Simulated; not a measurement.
## Run report: W6CO, single-point calculation

System: W6CO (slab, 8 atoms in the cell).
Method: DFT PBE, scalar-relativistic, plane waves, PAW, PAW set soft_1, no spin polarisation.

The structure derives from an entry of the Crystallography Open Database. Figures and captions count atoms from 1; the log counts them from 0 in places.

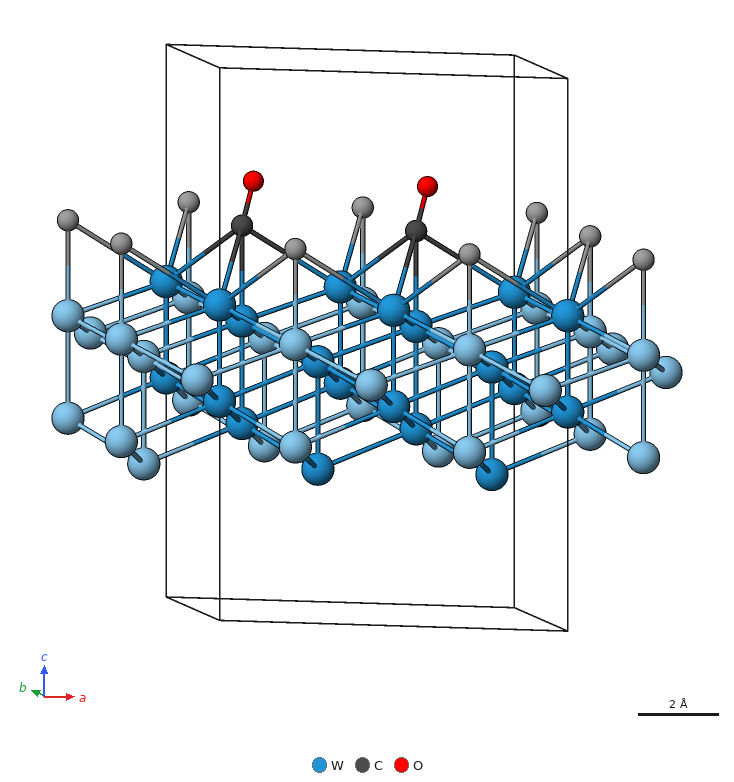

Figure 1. The structure (ball-and-stick view of the 2 × 1 repeat of the cell, with the vacuum cut short, seen slightly off an axis; neighbours outside the cell are drawn fainter).

**Input file**
```yaml
crystal:
  lattice:
    - [4.502430543, 0.0, 0.0]
    - [-2.2512152715, 3.899219229, 0.0]
    - [0.0, 0.0, 22.2918296674]
  atoms:
    - { symbol: W, position: [0.6666666667, 0.3333333333, 0.1794379403] }
    - { symbol: W, position: [0.3333333333, 0.6666666667, 0.2206662647] }
    - { symbol: W, position: [0.0, 0.0, 0.2618945892] }
    - { symbol: W, position: [0.6666666667, 0.3333333333, 0.3021974728] }
    - { symbol: W, position: [0.3333333333, 0.6666666667, 0.3377468718] }
    - { symbol: W, position: [0.0, 0.0, 0.3719672091] }
    - { symbol: C, position: [0.3333333333, 0.6666666667, 0.4468825492] }
    - { symbol: O, position: [0.410330823, 0.7051654115, 0.497146434] }
basis:
  ecutwfc: 420
kpoints:
  mp_grid: { grid: [6, 6, 1] }
hamiltonian:
  xc: pbe
  pseudopotentials: { kind: paw, paw: { folder: soft_1 } }
scf:
  occupations: { method: gaussian, width: 0.1 }
output:
  forces: true
  eigenvalues: true
efield:
  axis: 3
  dipole_correction: true
  ramp_width: 0.04
```

Hardware: 1 thread of Arm Neoverse V2, 24 GiB of memory available, shared host.

Launched with:
```bash
dft run input.yaml --threads 1 --pin off --max-ram 3072MiB --backend cpu --events-out ev --progress --plain --runs-dir out
```

**What the program printed**
```
Engine: dft, aarch64-unknown-linux-gnu
Pseudopotentials: kind: paw
Pseudopotential: W, paw, valence charge 14, recommended cutoff 420 eV (normal), [file]
Pseudopotential: C, paw, valence charge 4, recommended cutoff 420 eV (normal), [file]
Pseudopotential: O, paw, valence charge 6, recommended cutoff 420 eV (normal), [file]
Functional definition: PBE
  parameter kappa = 0.804
  parameter beta = 0.06672455060314922
  exchange = pbe_x(kappa = kappa, mu = beta*pi^2/3)
  correlation = pbe_c(beta = beta)
Crystal: 8 atoms, lattice volume = 391.355 Å³
Basis set: ecut = 420 eV, 7665 PW (Γ), exchange–correlation on 64×64×300 points (8 copies of the dense FFT grid, shifted against one another)
Bands: 57, of which v1, the nominal top of the filled ones, is band 47 counted from 1 (46 counted from 0)
Symmetry: 2 space group operations
Space group: Cm (ITA 8), of the structure as read, at distance tolerance 7.3e-5 Å
k-points: 13 of 36 (time reversal used)
Non-local potential: W, projectors of the file, l = 0: 3, l = 1: 2, l = 2: 2, l = 3: 1
Non-local potential: C, projectors of the file, l = 0: 2, l = 1: 2, l = 2: 1
Non-local potential: O, projectors of the file, l = 0: 2, l = 1: 2, l = 2: 1
PAW form: soft (Blöchl's): semilocal exchange-correlation on the pseudo side does not see the compensation charge
PAW one-centre angular grid: W, 590 points (default); XC on 64 Gauss nodes
PAW one-centre angular grid: C, 110 points (default); XC on 64 Gauss nodes
PAW one-centre angular grid: O, 110 points (default); XC on 64 Gauss nodes
Initial density: superposition of atomic densities (neutral atoms: chi_scale 0, normalization atom)
Initial wavefunctions: pseudopotential atomic-orbital guess
Functional: x = pbe(κ = 0.804, μ = 0.2195149727645171), c = pbe(β = 0.06672455060314922)
SCF iter   1: F=—  HF=-63129.927409 eV  |F-HF|=—  |Δ(HF+E_count)|=         —  Δρ=4.83e-2  dr2=3.42e1  ethr=3.10e-3  p=-0.000 e·Å  D=-1.24e-9 V/Å  ΔV_dip=0.00 eV  dr2_dipole=2.24e-1  V_vac-E_F(+/−)=6.75/6.75 eV  ⟨swp⟩=8.2  Hψ=3600  notcnv=0
efield: sawtooth ramp at fractional position 0.8183 (placed from the atoms, in the widest stretch of the axis that holds none; the zero of the levels goes with the place), width 0.0400; the density the first Hamiltonian is built on has a dipole p = -0.000 e·Å; the dipole correction subtracts the counter field D = -1.24e-9 V/Å, which shifts the + side's vacuum level by +0.00 eV against the − side's; the planar-averaged density in the ramp window peaks in size at 7.6e-7 e/Å³
preconditioner: auto → LDOS  [metal: Δε(μ)=0.087 eV  Ē_g=5.613 eV  σ=0.100 eV  W_gap=0.46  n_scr=80 (ndim 8)  ℏωp=12.5 eV  f_vac=0.587  D(μ)=5.94/eV (n_scr^D=28)  β→1.0]
SCF iter   2: F=—  HF=-63128.808862 eV  |F-HF|=—  |Δ(HF+E_count)|=    1.12e0  Δρ=4.69e-2  dr2=6.45e1  ethr=3.10e-3  p=-0.225 e·Å  D=-1.04e-1 V/Å  ΔV_dip=2.32 eV  dr2_dipole=1.12e1  V_vac-E_F(+/−)=4.18/1.86 eV  ⟨swp⟩=4.6  Hψ=1977  notcnv=0  defer=44
SCF iter   3: F=—  HF=-63124.842608 eV  |F-HF|=—  |Δ(HF+E_count)|=    3.97e0  Δρ=1.06e-2  dr2=1.80e0  ethr=3.10e-3  p=0.006 e·Å  D=2.61e-3 V/Å  ΔV_dip=-0.06 eV  dr2_dipole=2.22e-1  V_vac-E_F(+/−)=4.83/4.89 eV  ⟨swp⟩=4.0  Hψ=1709  notcnv=0  defer=37
SCF iter   4: F=—  HF=-63124.716690 eV  |F-HF|=—  |Δ(HF+E_count)|=   1.26e-1  Δρ=3.74e-3  dr2=2.92e-1  ethr=1.91e-3  p=-0.072 e·Å  D=-3.31e-2 V/Å  ΔV_dip=0.74 eV  dr2_dipole=3.08e-2  V_vac-E_F(+/−)=4.96/4.23 eV  ⟨swp⟩=2.0  Hψ=947  notcnv=0  defer=38
SCF iter   5: F=—  HF=-63124.691803 eV  |F-HF|=—  |Δ(HF+E_count)|=   2.49e-2  Δρ=1.77e-3  dr2=3.97e-2  ethr=3.11e-4  p=-0.086 e·Å  D=-3.97e-2 V/Å  ΔV_dip=0.88 eV  dr2_dipole=1.97e-3  V_vac-E_F(+/−)=4.83/3.94 eV  ⟨swp⟩=2.0  Hψ=1077  notcnv=0  defer=38
SCF iter   6: F=—  HF=-63124.691237 eV  |F-HF|=—  |Δ(HF+E_count)|=   5.67e-4  Δρ=9.66e-4  dr2=8.35e-3  ethr=4.22e-5  p=-0.090 e·Å  D=-4.18e-2 V/Å  ΔV_dip=0.93 eV  dr2_dipole=2.68e-4  V_vac-E_F(+/−)=4.83/3.90 eV  ⟨swp⟩=3.0  Hψ=966  notcnv=0  defer=38
SCF iter   7: F=—  HF=-63124.690559 eV  |F-HF|=—  |Δ(HF+E_count)|=   6.77e-4  Δρ=2.34e-4  dr2=4.92e-4  ethr=8.89e-6  p=-0.091 e·Å  D=-4.20e-2 V/Å  ΔV_dip=0.94 eV  dr2_dipole=2.00e-5  V_vac-E_F(+/−)=4.83/3.89 eV  ⟨swp⟩=2.8  Hψ=1021  notcnv=0  defer=38
SCF iter   8: F=—  HF=-63124.690649 eV  |F-HF|=—  |Δ(HF+E_count)|=   8.91e-5  Δρ=9.92e-5  dr2=9.84e-5  ethr=5.23e-7  p=-0.092 e·Å  D=-4.25e-2 V/Å  ΔV_dip=0.95 eV  dr2_dipole=8.34e-6  V_vac-E_F(+/−)=4.83/3.88 eV  ⟨swp⟩=2.9  Hψ=1058  notcnv=0  defer=38
SCF iter   9: F=—  HF=-63124.690972 eV  |F-HF|=—  |Δ(HF+E_count)|=   3.24e-4  Δρ=2.81e-5  dr2=5.94e-6  ethr=1.05e-7  p=-0.093 e·Å  D=-4.28e-2 V/Å  ΔV_dip=0.95 eV  dr2_dipole=7.33e-8  V_vac-E_F(+/−)=4.82/3.87 eV  ⟨swp⟩=2.0  Hψ=991  notcnv=0  defer=38
SCF iter  10: F=—  HF=-63124.690978 eV  |F-HF|=—  |Δ(HF+E_count)|=   5.98e-6  Δρ=8.82e-6  dr2=7.90e-7  ethr=6.32e-9  p=-0.093 e·Å  D=-4.29e-2 V/Å  ΔV_dip=0.96 eV  dr2_dipole=7.39e-8  V_vac-E_F(+/−)=4.82/3.87 eV  ⟨swp⟩=2.8  Hψ=1064  notcnv=0  defer=38
SCF iter  11: F=-63124.690979 eV  HF=-63124.690979 eV  |F-HF|=1.33e-7  |Δ(HF+E_count)|=   7.44e-7  Δρ=2.96e-6  dr2=4.51e-8  ethr=1.06e-10  p=-0.093 e·Å  D=-4.30e-2 V/Å  ΔV_dip=0.96 eV  dr2_dipole=3.82e-9  V_vac-E_F(+/−)=4.82/3.87 eV  ⟨swp⟩=15.8  Hψ=4430  notcnv=0
SCF 1 converged in 11 iterations: F = -63124.690979 eV  dr2 = 4.51e-8
  greatest PAW one-centre occupation: 0.999 electrons in one spin orbital (limit 2), on the W atom at site 1 (counted from 0), in its partial waves of l = 0
```

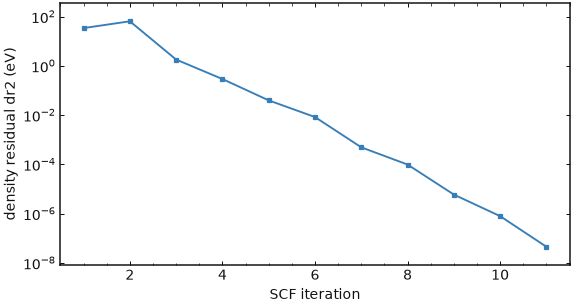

Figure 2. Convergence of the self-consistent field: density residual dr2 against the SCF iteration. The residual falls almost steadily, with no more than small rises.

```
SCF converged after 11 iterations
Free energy (F): -63124.690979 eV
Harris-Foulkes:  -63124.690979 eV  (|F-HF|=1.33e-7)
Internal energy: -63124.661529 eV  (E = F + TS)
E sigma→0 (E₀):  -63124.676254 eV
Entropy (-TS):   -0.029450 eV (-3.681 meV/atom)
Fermi energy:    2.736024 eV
Dipole field:    D = -0.043039 V/Å  (p = -0.093084 e·Å, saw-weighted, corrected)
Work function:   Φ+ = 4.8240 eV   Φ− = 3.8646 eV
Levels:          The Fermi level and band energies are counted from a zero that moves with the ramp; work functions are not
--- Per-component energies (eV) ---
  E_band       = -2209.677209
  E_kinetic    = 2766.056627
  E_local      = -87315.710757  (includes V_loc(G=0)·N_el)
  E_nonlocal   = -70.774667
  E_hartree    = 42479.351333
  E_xc         = -1711.183861
  E_vxc        = -1518.866214  (∫ρ·V_xc dr)
  E_paw        = -51729.361490  (= ΣΔE_a)
  E_vpaw       = -1025.629791  (= ΣTr[D̂ρ^β])
  E_aug_tail   = 0.001666  (compensation charges beyond the density's cutoff)
  E_efield     = 0.002003  (sawtooth field / dipole correction)
  E_vefield    = -3.444457  (∫n·V_field dr)
  E_ewald      = 32456.957616
  E_smearing   = -0.029450  (= −TS)
  E_closure    = 0.000000  (closes the sum)
  Σ components = -63124.690979   (vs F -63124.690979, Δ=0.00e0)
--- Forces (eV/Å), atoms counted from 1 ---
  atom   1  W     -0.04206656    -0.02428714     2.91035870
  atom   2  W      0.03632134     0.02097014    -1.37863899
  atom   3  W     -0.06889777    -0.03977814    -2.05999722
  atom   4  W     -0.00479102    -0.00276609    -0.86288259
  atom   5  W     -0.09843353    -0.05683062     3.25223758
  atom   6  W      0.11903851     0.06872691     0.34216199
  atom   7  C      0.24104837     0.13916934    -2.55104771
  atom   8  O     -0.18221641    -0.10520269     0.34773737
  max |Σ_I F_I| component: 7.09e-5 eV/Å
--- Band table (eV; the first three rows and the last of 13) ---
  k-point 0: bands = ["-71.3525", "-71.2567", "-71.1889", "-71.1414", "-71.0235", "-70.8058", "-36.0846", "-35.8557", "-35.8502", "-35.7227", "-35.7220", "-35.7184", "-35.6094", "-35.4672", "-35.4650", "-35.3085", "-35.3061", "-35.2906", "-34.9573", "-34.9106", "-34.9084", "-34.8493", "-34.8041", "-34.7991", "-21.4689", "-7.0669", "-5.6208", "-4.2916", "-4.2152", "-3.8967", "-2.2123", "-2.2058", "-2.1704", "-0.4835", "-0.4828", "-0.2716", "-0.0767", "0.0977", "0.0996", "0.5350", "0.5451", "1.1013", "1.3493", "1.3598", "1.6365", "1.6398", "2.1124", "3.5028", "3.5891", "3.7543", "4.2991", "4.2991", "4.6332", "4.9410", "4.9572", "5.4287", "5.4356"]
  k-point 1: bands = ["-71.3447", "-71.2611", "-71.1871", "-71.1406", "-71.0278", "-70.8076", "-36.1089", "-35.9574", "-35.8990", "-35.7531", "-35.6480", "-35.6376", "-35.5889", "-35.4639", "-35.4222", "-35.3041", "-35.2915", "-35.2519", "-34.9814", "-34.9510", "-34.9104", "-34.8542", "-34.8071", "-34.7966", "-21.4675", "-7.0279", "-5.2888", "-4.3037", "-4.2509", "-3.8088", "-2.2793", "-2.0512", "-1.9784", "-0.9179", "-0.7327", "-0.5432", "-0.2080", "0.1606", "0.1863", "0.6368", "0.6691", "1.2253", "1.3352", "1.6355", "1.9003", "1.9152", "2.3551", "3.2900", "3.3650", "3.7629", "4.0953", "4.2050", "4.6433", "4.7150", "4.8822", "5.3263", "5.4283"]
  k-point 2: bands = ["-71.3259", "-71.2729", "-71.1834", "-71.1389", "-71.0370", "-70.8115", "-36.1613", "-36.0661", "-35.8803", "-35.7836", "-35.6686", "-35.6135", "-35.4528", "-35.4124", "-35.3656", "-35.3084", "-35.2629", "-35.2402", "-35.0761", "-34.9750", "-34.9146", "-34.8609", "-34.7969", "-34.7836", "-21.4649", "-6.9704", "-4.5814", "-4.3151", "-4.2065", "-3.5739", "-2.3412", "-2.1145", "-1.4196", "-1.3523", "-1.0177", "-0.5109", "-0.2270", "0.0439", "0.1741", "0.5920", "0.6004", "1.0113", "1.3663", "1.6657", "2.3518", "2.4066", "2.5715", "2.8883", "3.1490", "3.8630", "3.9103", "4.1783", "4.2725", "4.4473", "4.7317", "5.1300", "5.2171"]
  k-point 12: bands = ["-71.3114", "-71.2838", "-71.1814", "-71.1380", "-71.0419", "-70.8134", "-36.1849", "-36.1040", "-35.8822", "-35.7415", "-35.6283", "-35.6196", "-35.5083", "-35.3895", "-35.3795", "-35.2856", "-35.2444", "-35.2256", "-35.1021", "-34.9855", "-34.9172", "-34.8655", "-34.7836", "-34.7729", "-21.4633", "-6.9551", "-4.4972", "-4.2561", "-4.0306", "-3.0633", "-2.4314", "-2.2882", "-1.9069", "-0.7023", "-0.6599", "-0.4542", "-0.1310", "-0.0574", "0.0672", "0.1412", "0.4382", "0.8833", "1.3142", "1.5402", "2.0244", "2.5672", "2.6037", "2.8446", "3.0282", "3.4406", "4.1360", "4.2684", "4.3790", "4.5185", "5.1295", "5.1456", "5.3771"]
```

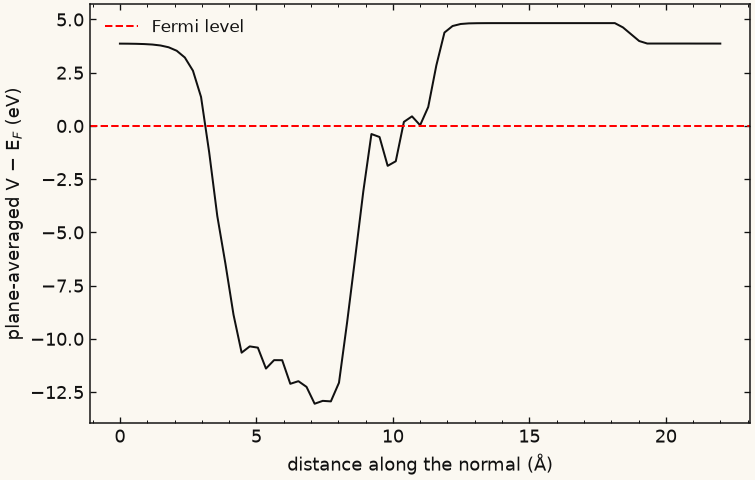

Figure 3. Plane average of the electrostatic potential energy of an electron across the cell, from the Fermi level. The vacuum level lies 4.82 eV above the Fermi level on the upper side and 3.86 eV on the lower.

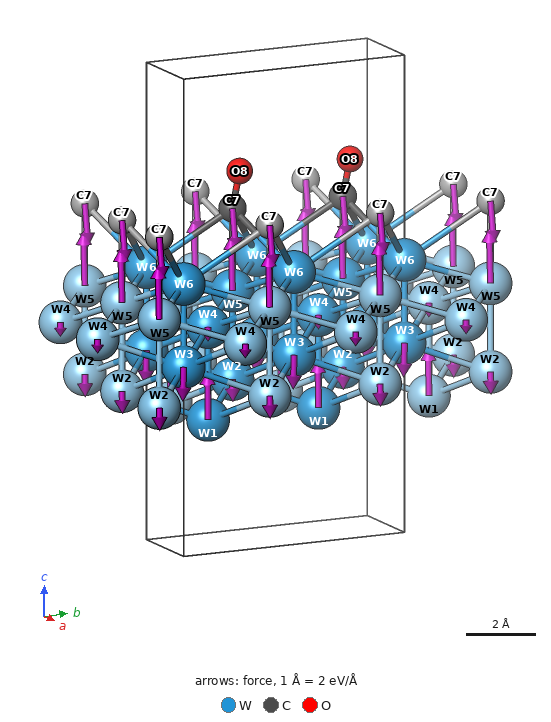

Figure 4. Forces on the atoms as pink arrows (ball-and-stick view of the 1 × 2 repeat of the cell, with the vacuum cut short, seen slightly off an axis; neighbours outside the cell are drawn fainter; atoms are numbered from 1 in the order of the input). The largest act on W5 (3.25 eV/Å); W1 (2.91 eV/Å); C7 (2.57 eV/Å); W3 (2.06 eV/Å), among others. The geometry is not a stationary point of this energy.

**Summary**

| quantity | value |
| --- | --- |
| outcome | converged |
| electrons treated | 94 |
| free energy | −63124.6910 eV |
| work function, top face | 4.82 eV |
| work function, bottom face | 3.86 eV |
| Fermi energy | 2.736 eV |
| gap on the k-point mesh | none (metallic) |
| work function (upper face) | 4.82 eV |
| largest force (length of the vector) | 3.254 eV/Å |
| wall time | 34 s |
| peak memory | 0.58 GiB |

Spin–orbit coupling is left out, which matters for W.
